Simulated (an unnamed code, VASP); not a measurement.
# GeS: VASP beside the unnamed code

Aim: how closely do two programs agree when they are given the same cell, functional and k mesh?

Calculated with the unnamed code; plane waves, with VASP 6.6.1 beside it; band structure at PBE0.

## (1) The starting structure

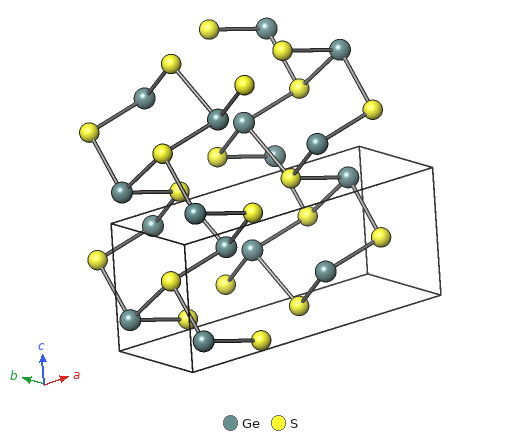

Start, viewed from a free direction; germanium teal, sulfur yellow. 1×2×2 cells are drawn. Some periodic images of atoms are drawn too.

## (2) VASP: band structure, PBE0

Levels along a path test the potential and the projectors away from the mesh points.

Lines of VASP's logs that name or quote its potential files are left out.

INCAR

```
SYSTEM = GeS
PREC = Accurate
ENCUT = 410
EDIFF = 1E-06
NELM = 100
ISMEAR = 0
SIGMA = 0.02
LREAL = .FALSE.
ALGO = Normal
LHFCALC = .TRUE.
AEXX = 0.25
GGA = PE
LASPH = .TRUE.
NBANDS = 49
PRECFOCK = Fast
HFRCUT = -1
LORBIT = 11
LWAVE = .FALSE.
LCHARG = .FALSE.
KPAR = 2
```

POSCAR

```
GeS
1.0
   10.4810000000      0.0000000000      0.0000000000
    0.0000000000      3.6460000000      0.0000000000
    0.0000000000      0.0000000000      4.2990000000
Ge S
4 4
Direct
    0.1221000000      0.2500000000      0.1277000000
    0.3779000000      0.7500000000      0.6277000000
    0.6221000000      0.2500000000      0.3723000000
    0.8779000000      0.7500000000      0.8723000000
    0.8495000000      0.2500000000      0.5023000000
    0.6505000000      0.7500000000      0.0023000000
    0.3495000000      0.2500000000      0.9977000000
    0.1505000000      0.7500000000      0.4977000000
```

KPOINTS

```
Automatic mesh
0
Gamma
2 4 3
0 0 0
```

KPOINTS_OPT

```
Line mode
6
Line-mode
Reciprocal
  0.00000000   0.00000000   0.00000000 GAMMA
  0.00000000   0.50000000   0.00000000 X

  0.00000000   0.50000000   0.00000000 X
  0.00000000   0.50000000   0.50000000 S

  0.00000000   0.50000000   0.50000000 S
  0.00000000   0.00000000   0.50000000 Y

  0.00000000   0.00000000   0.50000000 Y
  0.00000000   0.00000000   0.00000000 GAMMA

  0.00000000   0.00000000   0.00000000 GAMMA
  0.50000000   0.00000000   0.00000000 Z

  0.50000000   0.00000000   0.00000000 Z
  0.50000000   0.50000000   0.00000000 U

  0.50000000   0.50000000   0.00000000 U
  0.50000000   0.50000000   0.50000000 R

  0.50000000   0.50000000   0.50000000 R
  0.50000000   0.00000000   0.50000000 T

  0.50000000   0.00000000   0.50000000 T
  0.50000000   0.00000000   0.00000000 Z

  0.00000000   0.00000000   0.50000000 Y
  0.50000000   0.00000000   0.50000000 T

  0.50000000   0.50000000   0.00000000 U
  0.00000000   0.50000000   0.00000000 X

  0.00000000   0.50000000   0.50000000 S
  0.50000000   0.50000000   0.50000000 R
```

Potentials, in the order of the species: Ge_d and S (PBE family, release 64).

Command:

```
mpirun -np 8 vasp_std
```

Numbers of over 12 decimals in the logs are rounded to 6 here.

The log of the run:

```text
[banner, memory and clock lines left out]
running    8 mpi-ranks, on    1 nodes
 distrk:  each k-point on    4 cores,    2 groups
 distr:  one band on    1 cores,    4 groups

 POSCAR found type information on POSCAR GeS
 POSCAR found :  2 types and       8 ions
|                                                                             |
|           W    W    AA    RRRRR   N    N  II  N    N   GGGG   !!!           |
|           W    W   A  A   R    R  NN   N  II  NN   N  G    G  !!!           |
|           W    W  A    A  R    R  N N  N  II  N N  N  G       !!!           |
|           W WW W  AAAAAA  RRRRR   N  N N  II  N  N N  G  GGG   !            |
|           WW  WW  A    A  R   R   N   NN  II  N   NN  G    G                |
|           W    W  A    A  R    R  N    N  II  N    N   GGGG   !!!           |
|                                                                             |
|     For optimal performance we recommend to set                             |
|       NCORE = 2 up to number-of-cores-per-socket                            |
|     NCORE specifies how many cores store one orbital (NPAR=cpu/NCORE).      |
|     This setting can greatly improve the performance of VASP for DFT.       |
|     The default, NCORE=1 might be grossly inefficient on modern             |
|     multi-core architectures or massively parallel machines. Do your        |
|     Unfortunately you need to use the default for GW and RPA                |
|     calculations (for HF NCORE is supported but not extensively tested      |
|     yet).                                                                   |
|                                                                             |

 LDA part: xc-table for (Slater+PW92), standard interpolation
|                                                                             |
|           W    W    AA    RRRRR   N    N  II  N    N   GGGG   !!!           |
|           W    W   A  A   R    R  NN   N  II  NN   N  G    G  !!!           |
|           W    W  A    A  R    R  N N  N  II  N N  N  G       !!!           |
|           W WW W  AAAAAA  RRRRR   N  N N  II  N  N N  G  GGG   !            |
|           WW  WW  A    A  R   R   N   NN  II  N   NN  G    G                |
|           W    W  A    A  R    R  N    N  II  N    N   GGGG   !!!           |
|                                                                             |
|     The number of bands has been changed from the values supplied in        |
|     The orbitals not found in the WAVECAR file will be initialized with     |
|     random numbers, which is usually adequate. For correlated               |
|     calculations, however, you should redo the groundstate calculation.     |
|     I found NBANDS = 49. Now, NBANDS = 52.                                  |
|                                                                             |

 found WAVECAR, reading the header
  number of bands has changed, file:    49 present:    52
  trying to continue reading WAVECAR, but it might fail
 POSCAR, INCAR and KPOINTS ok, starting setup
 FFT: planning ... GRIDC
 FFT: planning ... GRID_SOFT
 FFT: planning ... GRID
 HFRCUT set to (new)   9.800235
 reading WAVECAR
 random initialization beyond band           49
 the WAVECAR file was read successfully
 initial charge from wavefunction
 entering main loop
       N       E                     dE             d eps       ncg     rms          rms(c)
DAV:   1    -0.481470799346E+02   -0.48147E+02   -0.21527E+00  1536   0.158E+01    0.179E+00
DAV:   2    -0.481753324793E+02   -0.28253E-01   -0.25828E-01  1324   0.348E+00    0.128E+00
DAV:   3    -0.481681985675E+02    0.71339E-02   -0.21412E-02  1576   0.133E+00    0.784E-01
DAV:   4    -0.481656926450E+02    0.25059E-02   -0.41879E-03  1392   0.515E-01    0.470E-01
DAV:   5    -0.481651968428E+02    0.49580E-03   -0.10945E-03  1432   0.194E-01    0.272E-01
DAV:   6    -0.481650198929E+02    0.17695E-03   -0.15890E-04  1448   0.850E-02    0.152E-01
DAV:   7    -0.481649500362E+02    0.69857E-04   -0.54193E-05  1432   0.428E-02    0.820E-02
DAV:   8    -0.481649281780E+02    0.21858E-04   -0.16847E-05  1224   0.203E-02    0.448E-02
DAV:   9    -0.481649198973E+02    0.82808E-05   -0.35505E-06  1196   0.990E-03    0.263E-02
DAV:  10    -0.481649165167E+02    0.33805E-05   -0.10066E-06   840   0.560E-03    0.158E-02
DAV:  11    -0.481649151606E+02    0.13561E-05   -0.61961E-07   740   0.413E-03    0.961E-03
DAV:  12    -0.481649145877E+02    0.57292E-06   -0.22237E-07   736   0.353E-03
   1 F= -.48164915E+02 E0= -.48164915E+02  d E =-.203980E-23
 Start KPOINTS_OPT (optional k-point list driver)
k-point batch [1-12\72]
       N       E                     dE             ncg
DAV:   1    -0.218528547654E+02   -0.20127E+05     1596
DAV:   2    -0.995244164042E+04   -0.99306E+04     1248
DAV:   3    -0.120545628973E+05   -0.21021E+04     1336
DAV:   4    -0.122669372765E+05   -0.21237E+03     1456
DAV:   5    -0.122764331460E+05   -0.94959E+01     1476
DAV:   6    -0.122767540128E+05   -0.32087E+00     1580
DAV:   7    -0.122767658828E+05   -0.11870E-01     1668
DAV:   8    -0.122767663428E+05   -0.45996E-03     1548
DAV:   9    -0.122767663638E+05   -0.20958E-04     1152
DAV:  10    -0.122767663646E+05   -0.85097E-06      928
[...]
k-point batch [61-72\72]
       N       E                     dE             ncg
DAV:   1    -0.328521490724E+03   -0.28225E+05     1652
DAV:   2    -0.101589892853E+05   -0.98305E+04     1248
DAV:   3    -0.121665657705E+05   -0.20076E+04     1368
DAV:   4    -0.123545805607E+05   -0.18801E+03     1456
DAV:   5    -0.123623084959E+05   -0.77279E+01     1404
DAV:   6    -0.123625765272E+05   -0.26803E+00     1528
DAV:   7    -0.123625883806E+05   -0.11853E-01     1572
DAV:   8    -0.123625889338E+05   -0.55320E-03     1568
DAV:   9    -0.123625889597E+05   -0.25873E-04     1136
DAV:  10    -0.123625889612E+05   -0.14757E-05      920
DAV:  11    -0.123625889613E+05   -0.13598E-06      836
```

Hardware: 8 MPI ranks of Intel Xeon 6975P-C (Granite Rapids), shared host.

OUTCAR, selected parts (step 2):

```text
ion  position               nearest neighbor table
   1  0.122  0.250  0.128-   8 2.44   8 2.44   7 2.45
   2  0.378  0.750  0.628-   7 2.44   7 2.44   8 2.45
   3  0.622  0.250  0.372-   6 2.44   6 2.44   5 2.45
   4  0.878  0.750  0.872-   5 2.44   5 2.44   6 2.45
   5  0.849  0.250  0.502-   4 2.44   4 2.44   3 2.45
   6  0.651  0.750  0.002-   3 2.44   3 2.44   4 2.45
   7  0.349  0.250  0.998-   2 2.44   2 2.44   1 2.45
   8  0.151  0.750  0.498-   1 2.44   1 2.44   2 2.45

  LATTYP: Found a simple orthorhombic cell.
 ALAT       =     3.6460000000
 B/A-ratio  =     1.1791003840
 C/A-ratio  =     2.8746571585

 Subroutine GETGRP returns: Found  8 space group operations
 (whereof  2 operations were pure point group operations)

The static configuration has the point symmetry S_2 .
 The point group associated with its full space group is D_2h.

 Found     12 irreducible k-points:

   k-points           NKPTS =     12   k-points in BZ     NKDIM =     24   number of bands    NBANDS=     52

   dimension x,y,z NGX =    70 NGY =   24 NGZ =   28
   dimension x,y,z NGXF=   140 NGYF=   48 NGZF=   56

   ENCUT  =  410.0 eV  30.13 Ry    5.49 a.u.  17.30  6.02  7.10*2*pi/ulx,y,z

   NELECT =      80.0000    total number of electrons

 k-points in reciprocal lattice and weights: Automatic mesh
   0.00000000  0.00000000  0.00000000       0.042
   0.50000000  0.00000000  0.00000000       0.042
   0.00000000  0.25000000  0.00000000       0.083
   0.50000000  0.25000000  0.00000000       0.083
   0.00000000  0.50000000  0.00000000       0.042
   0.50000000  0.50000000  0.00000000       0.042
   0.00000000  0.00000000  0.33333333       0.083
   0.50000000  0.00000000  0.33333333       0.083
   0.00000000  0.25000000  0.33333333       0.167
   0.50000000  0.25000000  0.33333333       0.167
   0.00000000  0.50000000  0.33333333       0.083
   0.50000000  0.50000000  0.33333333       0.083

  exchange ACFDT corr.  =         0.00000000  see jH, gK, PRB 81, 115126

 average (electrostatic) potential at core
       1 -66.7402       2 -66.7402       3 -66.7402       4 -66.7402       5 -82.5227
       6 -82.5227       7 -82.5227       8 -82.5227

 E-fermi :   4.4441

 k-point     1 :       0.0000    0.0000    0.0000
  band No.  band energies     occupation
    ...
     36       1.8491      2.00000
     37       2.3183      2.00000
     38       3.2230      2.00000
     39       3.3486      2.00000
     40       4.2646      2.00000
     41       6.6571      0.00000
     42       8.2367      0.00000
     43       8.4837      0.00000
     44       8.8208      0.00000
     45       8.9179      0.00000
    ...

 k-point     2 :       0.5000    0.0000    0.0000
  band No.  band energies     occupation
    ...
     36       1.8801      2.00000
     37       2.0526      2.00000
     38       2.0526      2.00000
     39       3.8296      2.00000
     40       3.8296      2.00000
     41       8.0691      0.00000
     42       8.0691      0.00000
     43       8.3248      0.00000
     44       8.3248      0.00000
     45       9.7172      0.00000
    ...

 k-point     3 :       0.0000    0.2500    0.0000
  band No.  band energies     occupation
    ...
     36       1.8120      2.00000
     37       2.1179      2.00000
     38       3.2933      2.00000
     39       3.6049      2.00000
     40       3.9469      2.00000
     41       7.1276      0.00000
     42       7.1775      0.00000
     43       8.0493      0.00000
     44       8.6961      0.00000
     45       8.7858      0.00000
    ...

  energy-cutoff  :      410.00
  volume of cell :      164.28
      direct lattice vectors                 reciprocal lattice vectors
    10.481000000  0.000000000  0.000000000     0.095410743  0.000000000  0.000000000
     0.000000000  3.646000000  0.000000000     0.000000000  0.274273176  0.000000000
     0.000000000  0.000000000  4.299000000     0.000000000  0.000000000  0.232612235

 POSITION                                       TOTAL-FORCE (eV/Angst)
 -----------------------------------------------------------------------------------
      1.27973      0.91150      0.54898         0.117978      0.000000      0.087739
      3.96077      2.73450      2.69848        -0.117978      0.000000      0.087739
      6.52023      0.91150      1.60052         0.117978     -0.000000     -0.087739
      9.20127      2.73450      3.75002        -0.117978      0.000000     -0.087739
      8.90361      0.91150      2.15939        -0.039971      0.000000      0.092381
      6.81789      2.73450      0.00989         0.039971      0.000000      0.092381
      3.66311      0.91150      4.28911        -0.039971     -0.000000     -0.092381
      1.57739      2.73450      2.13961         0.039971      0.000000     -0.092381
 -----------------------------------------------------------------------------------
    total drift:                               -0.000040     -0.000011     -0.000021

  FREE ENERGIE OF THE ION-ELECTRON SYSTEM (eV)
  ---------------------------------------------------
  free  energy   TOTEN  =       -48.1649145877 eV

  energy  without entropy=      -48.1649145877  energy(sigma->0) =      -48.16491459

 total charge
# of ion       s       p       d       tot
------------------------------------------
    1        1.315   0.789  10.046  12.150
    2        1.315   0.789  10.046  12.150
    3        1.315   0.789  10.046  12.150
    4        1.315   0.789  10.046  12.150
    5        1.344   2.369   0.000   3.713
    6        1.344   2.369   0.000   3.713
    7        1.344   2.369   0.000   3.713
    8        1.344   2.369   0.000   3.713
--------------------------------------------------
tot         10.635  12.632  40.183  63.449

[... 3 further parts left out ...]
```

(Continued in part 2 of 2.)

[Lines on the potential files, build, host, timing and source positions are cut from VASP's logs without a mark.]

[Logs are printed without paths, hosts, clocks, repeated set-up lines and the standing remarks that a program may print on its own settings, such as how far it seeks lower states.]

[Hosts, paths, dates, database ids (printed as entryN), source tags and the programs' standing remarks are cut or masked in the printed files.]
